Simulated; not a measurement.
# ε₂ of CdSe by PBEsol, PBE and LDA

Cadmoselite (CdSe), hexagonal, space group P6₃mc (No. 186), with a = 4.300 Å and c = 7.020 Å. The same cell was run with PBEsol, PBE and LDA on 9 × 9 × 5 k-points with the bands interpolated in between, for independent particles. The plot shows ε₂ for a field along the optic axis.

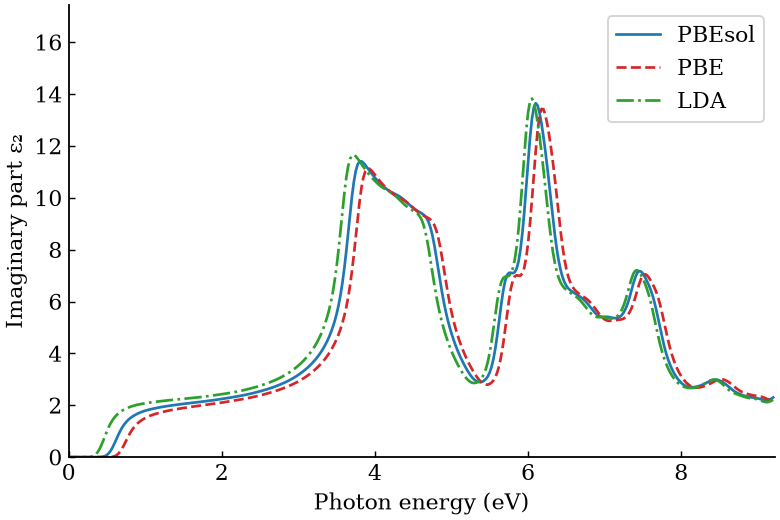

| functional | smallest vertical gap (eV) | ε∞, field along the optic axis | one peak of ε₂ (eV) |
| --- | --- | --- | --- |
| PBEsol | 0.58 | 8.30 | 6.1 |
| PBE | 0.70 | 7.83 | 6.2 |
| LDA | 0.43 | 8.95 | 6.0 |

PBE opens the widest vertical gap, 0.70 eV, 0.27 eV more than LDA, and has the lowest ε∞. Moved up by 0.15 eV, the curve of LDA stays within 12 % of the tallest peak from that of PBE. The attraction between electron and hole is left out; it would move strength to lower energies. Local fields are left out. All of these functionals as a rule give too small a gap.

Values given without a source come from calculations.

Measured cost of the runs behind these results (SCF, optical response and bands, CdSe, 4 atoms, k-mesh 6×6×3, cutoff 420 eV, dense mesh 9×9×5), all on 4 threads of Arm Neoverse V1, shared host:

| level | wall time |
| --- | --- |
| PBEsol | 87 s |
| LDA | 89 s |
| PBE | 86 s |
